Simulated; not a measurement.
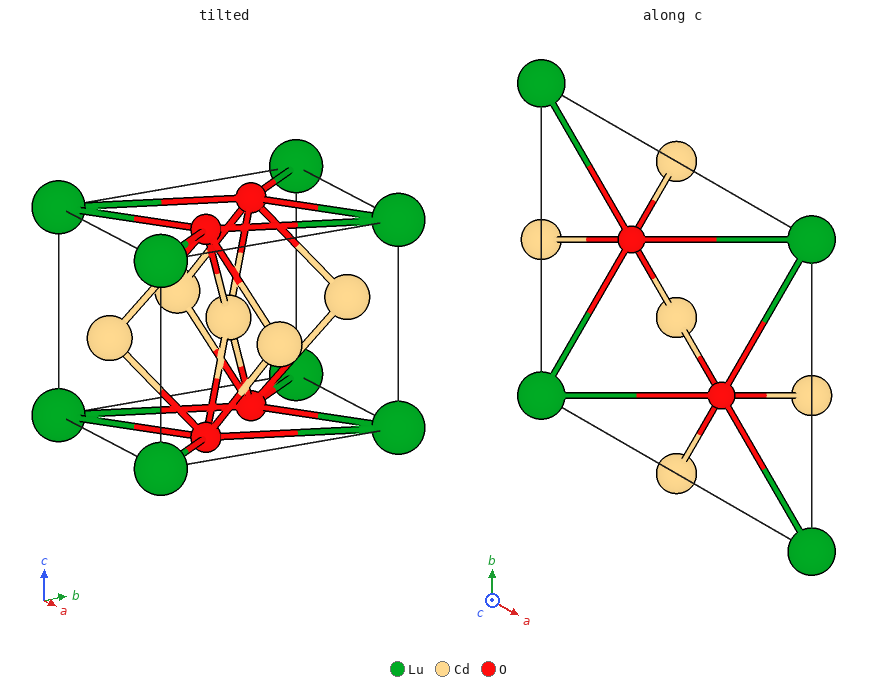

The crystal in a ball-and-stick representation, seen slightly off an axis and along the c axis. The conventional unit cell is drawn as a box. Cell: a = 5.89 Å, b = 5.89 Å, c = 3.56 Å, α = 90.00°, β = 90.00°, γ = 120.00°.

The structure comes from a structure type filled with these elements by a generator (whether the compound takes this form wasn't checked). Earlier steps of the study may have refined or changed the cell and positions. A calculation with the program used it as input.

Q: In words:

A: Chemical formula LuCd$_{3}$O$_{2}$. Symmetry: P6/mmm (No. 191), primitive hexagonal lattice. It belongs to the family called CeCo₃B₂ type. There are 6 atoms in the cell: 1 Lu, 3 Cd, 2 O. Around each Lu lie six O at about 3.4 Å. The Cd atoms are each bonded to four O in a square planar arrangement at about 2.5 Å. The neighbours of O are six Cd and three Lu (about 2.5 Å to Cd, 3.4 Å to Lu). Not all metal-metal contacts are counted. The bonds build a three-dimensional framework.

Method: DFT PBE, scalar-relativistic, plane waves, PAW; plane-wave cutoff 420 eV, the zone sampled with 6×6×10 points, Gaussian smearing of 0.1 eV, no spin polarisation.

Q: Is the electronic structure metallic or gapped?

A: A metal: bands cross the Fermi level.

Q: How are the electrons shared out in a Bader analysis?

A: Lu +1.19 e; Cd +0.35 e; O -1.13 e.

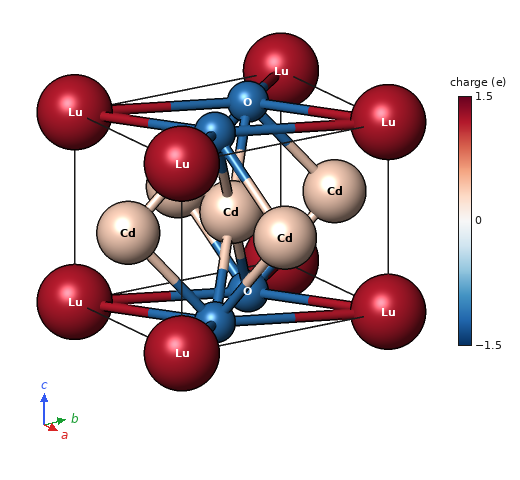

The atoms coloured by those charges. The run's cell of 6 atoms is drawn.

Q: Do the forces and the stress vanish for this geometry?

A: Yes. All forces vanish to within 0.01 eV/Å. The pressure is 0.0 GPa, close to zero.

Run time: the PBE single point behind this (6 atoms in its input) took 88 s (wall time) on one thread of Arm Neoverse V1, with a peak memory of 0.71 GiB. The command was `dft run input.yaml --threads 1 --pin off --max-ram 2048MiB --backend cpu --events-out ev --progress --plain --runs-dir out`. The host was shared, so the time is rough. The program was a development build.
